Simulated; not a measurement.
## Zr7SnO16: field-gradient calculation (part 1 of 2)

System: Zr7SnO16 (defect cell, 24 atoms in the cell).
Method: DFT, PBE, plane waves, PAW, no spin polarisation.

The structure derives from an entry of the Crystallography Open Database. Figures and captions count atoms from 1; the log counts them from 0 in places.

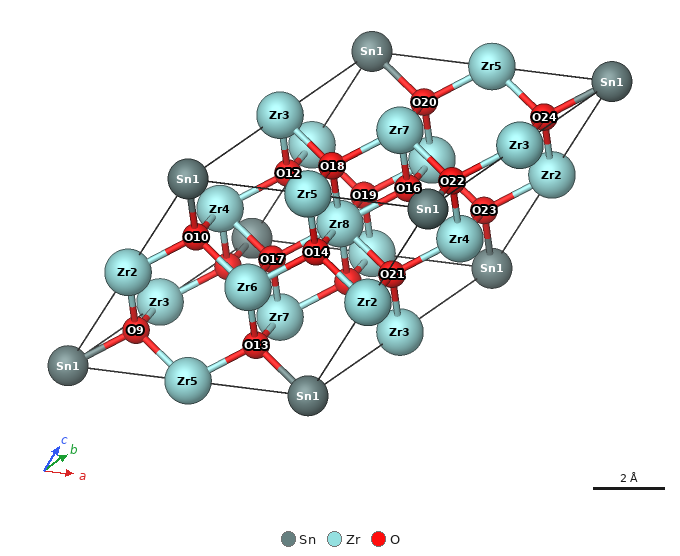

Figure 1. The structure as given in the input (ball-and-stick view of the cell of the calculation, seen at an oblique angle; atoms are numbered from 1 in the order of the input).

## Summary

| quantity | value |
| --- | --- |
| outcome | converged |
| electrons treated | 194 |
| free energy | −44424.5692 eV |
| Fermi energy | 13.336 eV |
| gap on the k-point mesh | 2.14 eV |
| pressure | 7.34 GPa |
| field gradient V_zz (10²¹ V/m²) | Sn 0.0000, Zr −1.20, Zr −1.20, Zr −1.20, Zr −1.20, Zr −1.20, Zr −1.20, Zr 0.0000 (the first 8 of 24 sites) |
| largest force (length of the vector) | 0.116 eV/Å |
| hardware | 1 thread of Intel Xeon (Sapphire Rapids), 64 GiB of memory available, shared host |
| wall time | 13 s |
| peak memory | 0.96 GiB |

## Notes

Settings chosen away from the usual ones: basis.xc_grid = 4. Warnings of the run: the field gradients leave out spin–orbit coupling.

## The input
```yaml
crystal:
  lattice:
    - [0.0, 5.07, 5.07]
    - [5.07, 0.0, 5.07]
    - [5.07, 5.07, 0.0]
  atoms:
    - { symbol: Sn, position: [0.0, 0.0, 0.0] }
    - { symbol: Zr, position: [0.0, 0.0, 0.5] }
    - { symbol: Zr, position: [0.0, 0.5, 0.0] }
    - { symbol: Zr, position: [0.0, 0.5, 0.5] }
    - { symbol: Zr, position: [0.5, 0.0, 0.0] }
    - { symbol: Zr, position: [0.5, 0.0, 0.5] }
    - { symbol: Zr, position: [0.5, 0.5, 0.0] }
    - { symbol: Zr, position: [0.5, 0.5, 0.5] }
    - { symbol: O, position: [0.125, 0.125, 0.125] }
    - { symbol: O, position: [0.125, 0.125, 0.625] }
    - { symbol: O, position: [0.125, 0.625, 0.125] }
    - { symbol: O, position: [0.125, 0.625, 0.625] }
    - { symbol: O, position: [0.625, 0.125, 0.125] }
    - { symbol: O, position: [0.625, 0.125, 0.625] }
    - { symbol: O, position: [0.625, 0.625, 0.125] }
    - { symbol: O, position: [0.625, 0.625, 0.625] }
    - { symbol: O, position: [0.375, 0.375, 0.375] }
    - { symbol: O, position: [0.375, 0.375, 0.875] }
    - { symbol: O, position: [0.375, 0.875, 0.375] }
    - { symbol: O, position: [0.375, 0.875, 0.875] }
    - { symbol: O, position: [0.875, 0.375, 0.375] }
    - { symbol: O, position: [0.875, 0.375, 0.875] }
    - { symbol: O, position: [0.875, 0.875, 0.375] }
    - { symbol: O, position: [0.875, 0.875, 0.875] }
kpoints:
  mp_grid: { grid: [3, 3, 3] }
scf:
  occupations: { method: fermi_dirac, width: 0.01 }
hamiltonian:
  xc: pbe
  pseudopotentials: { kind: paw }
output:
  forces: true
  stress: true
  populations: true
  efg:
    quadrupole_moments_barn: { Sn: -0.132, Zr: -0.176, O: -0.02558 }
    contact_densities: true
basis:
  xc_grid: 4
```

Launch command:
```bash
dft run input.yaml --threads 1 --pin off --max-ram 2560MiB --backend cpu --events-out ev --progress --plain --runs-dir out
```

## What the program printed
```
Zr, Sn: output.efg is read without spin–orbit coupling, which moves field gradients at and beside such atoms by some per cent and up to a factor of two; PAW files take it under magnetization.noncollinear and magnetization.spin_orbit
Engine: dft, x86_64-unknown-linux-gnu
Pseudopotentials: kind: paw
Pseudopotential: Sn, paw, valence charge 14, recommended cutoff 420 eV (normal), Sn.paw
Pseudopotential: Zr, paw, valence charge 12, recommended cutoff 420 eV (normal), Zr.paw
Pseudopotential: O, paw, valence charge 6, recommended cutoff 420 eV (normal), O.paw
Functional definition: PBE
  parameter kappa = 0.804
  parameter beta = 0.06672455060314922
  exchange = pbe_x(kappa = kappa, mu = beta*pi^2/3)
  correlation = pbe_c(beta = beta)
Crystal: 24 atoms, lattice volume = 260.648 Å³
Basis set: ecut = 420 eV, 5029 PW (Γ), exchange–correlation on 192×192×192 points (64 copies of the dense FFT grid, shifted against one another)
Bands: 121, of which v1, the nominal top of the filled ones, is band 97 counted from 1 (96 counted from 0)
Symmetry: 48 space group operations
Space group: Fm-3m (ITA 225), of the structure as read, at distance tolerance 6.4e-5 Å
k-points: 4 of 27
Non-local potential: Sn, projectors of the file, l = 0: 2, l = 1: 2, l = 2: 2, l = 3: 2
Non-local potential: Zr, projectors of the file, l = 0: 3, l = 1: 2, l = 2: 2, l = 3: 2
Non-local potential: O, projectors of the file, l = 0: 2, l = 1: 2, l = 2: 1
PAW form: soft (Blöchl's): semilocal exchange-correlation on the pseudo side does not see the compensation charge
PAW one-centre angular grid: Sn, 590 points (default); XC on 64 Gauss nodes
PAW one-centre angular grid: Zr, 590 points (default); XC on 64 Gauss nodes
PAW one-centre angular grid: O, 110 points (default); XC on 64 Gauss nodes
Initial density: superposition of atomic densities (neutral atoms: chi_scale 0, normalization atom), corrected by the library's trained network
Initial wavefunctions: pseudopotential atomic-orbital guess
Functional: x = pbe(κ = 0.804, μ = 0.2195149727645171), c = pbe(β = 0.06672455060314922)
SCF iter   1: F=—  HF=-44424.577807 eV  |F-HF|=—  |Δ(HF+E_count)|=         —  Δρ=3.97e-3  dr2=3.62e-2  ethr=1.77e-3  ⟨swp⟩=5.8  Hψ=1762  notcnv=0  defer=39
preconditioner: auto → Resta (q_TF=auto, 2.597 Å⁻¹)  ε∞=4.3  [insulator: Δε(μ)=2.161 eV  Ē_g=16.864 eV  σ=0.010 eV  W_gap=1.00  n_scr=64 (ndim 8)  ℏωp=30.9 eV  f_vac=0.026  D(μ)=0.00/eV (n_scr^D=0)  ε∞_Penn≈4.3]
SCF iter   2: F=—  HF=-44424.569402 eV  |F-HF|=—  |Δ(HF+E_count)|=   8.40e-3  Δρ=1.71e-3  dr2=4.05e-3  ethr=1.87e-5  ⟨swp⟩=2.2  Hψ=969  notcnv=0  defer=72
SCF iter   3: F=—  HF=-44424.569331 eV  |F-HF|=—  |Δ(HF+E_count)|=   7.10e-5  Δρ=6.60e-4  dr2=5.69e-4  ethr=2.09e-6  ⟨swp⟩=2.5  Hψ=632  notcnv=0  defer=72
SCF iter   4: F=—  HF=-44424.569514 eV  |F-HF|=—  |Δ(HF+E_count)|=   1.83e-4  Δρ=1.52e-4  dr2=3.66e-5  ethr=2.93e-7  ⟨swp⟩=2.2  Hψ=715  notcnv=0  defer=72
SCF iter   5: F=—  HF=-44424.569165 eV  |F-HF|=—  |Δ(HF+E_count)|=   3.49e-4  Δρ=3.22e-5  dr2=2.00e-6  ethr=1.89e-8  ⟨swp⟩=2.0  Hψ=847  notcnv=0  defer=72
SCF iter   6: F=—  HF=-44424.569167 eV  |F-HF|=—  |Δ(HF+E_count)|=   1.58e-6  Δρ=2.50e-5  dr2=1.25e-6  ethr=1.03e-9  ⟨swp⟩=2.0  Hψ=688  notcnv=0  defer=72
SCF iter   7: F=-44424.569167 eV  HF=-44424.569166 eV  |F-HF|=4.05e-8  |Δ(HF+E_count)|=   1.78e-7  Δρ=4.55e-6  dr2=4.47e-8  ethr=5.15e-11  ⟨swp⟩=10.5  Hψ=2317  notcnv=0
SCF 1 converged in 7 iterations: F = -44424.569167 eV  dr2 = 4.47e-8
  greatest PAW one-centre occupation: 0.995 electrons in one spin orbital (limit 2), on the Zr atom at site 5 (counted from 0), in its partial waves of l = 0
SCF converged after 7 iterations
Free energy (F): -44424.569167 eV
Harris-Foulkes:  -44424.569166 eV  (|F-HF|=4.05e-8)
Internal energy: -44424.569167 eV  (E = F + TS)
E sigma→0 (E₀):  -44424.569167 eV
Fermi energy:    13.335782 eV
--- Per-component energies (eV) ---
  E_band       = -400.101306
  E_kinetic    = 5367.486760
  E_local      = -9128.276686  (includes V_loc(G=0)·N_el)
  E_nonlocal   = 1265.606874
  E_hartree    = 3278.892145
  E_xc         = -2714.949733
  E_vxc        = -2967.066052  (∫ρ·V_xc dr)
  E_paw        = -27347.151020  (= ΣΔE_a)
  E_vpaw       = -1495.683686  (= ΣTr[D̂ρ^β])
  E_aug_tail   = 0.040329  (compensation charges beyond the density's cutoff)
  E_ewald      = -15146.217835
  E_smearing   = -0.000000  (= −TS)
  E_closure    = -0.000000  (closes the sum)
  Σ components = -44424.569167   (vs F -44424.569167, Δ=0.00e0)
--- Forces (eV/Å), atoms counted from 1 ---
  atom   1  Sn    -0.00000000     0.00000000    -0.00000000
  atom   2  Zr     0.00000000    -0.00000000     0.00000000
  atom   3  Zr     0.00000000    -0.00000000     0.00000000
  atom   4  Zr     0.00000000    -0.00000000    -0.00000000
  atom   5  Zr     0.00000000    -0.00000000    -0.00000000
  atom   6  Zr     0.00000000     0.00000000    -0.00000000
  atom   7  Zr     0.00000000    -0.00000000    -0.00000000
  atom   8  Zr     0.00000000    -0.00000000     0.00000000
  atom   9  O     -0.06692001    -0.06692001    -0.06692001
  atom  10  O      0.06692001     0.06692001    -0.06692001
  atom  11  O      0.06692001    -0.06692001     0.06692001
  atom  12  O      0.05112903    -0.05112903    -0.05112903
  atom  13  O     -0.06692001     0.06692001     0.06692001
  atom  14  O     -0.05112903     0.05112903    -0.05112903
  atom  15  O     -0.05112903    -0.05112903     0.05112903
  atom  16  O      0.05112903     0.05112903     0.05112903
  atom  17  O     -0.05112903    -0.05112903    -0.05112903
  atom  18  O      0.05112903     0.05112903    -0.05112903
  atom  19  O      0.05112903    -0.05112903     0.05112903
  atom  20  O      0.06692001    -0.06692001    -0.06692001
  atom  21  O     -0.05112903     0.05112903     0.05112903
  atom  22  O     -0.06692001     0.06692001    -0.06692001
  atom  23  O     -0.06692001    -0.06692001     0.06692001
  atom  24  O      0.06692001     0.06692001     0.06692001
  max |Σ_I F_I| component: 1.53e-16 eV/Å
--- Stress (GPa, compression-positive) ---
        7.335396      -0.000000       0.000000
       -0.000000       7.335396       0.000000
       -0.000000      -0.000000       7.335396
  P = ⅓ Tr σ = 7.3354 GPa (73.354 kbar)
```
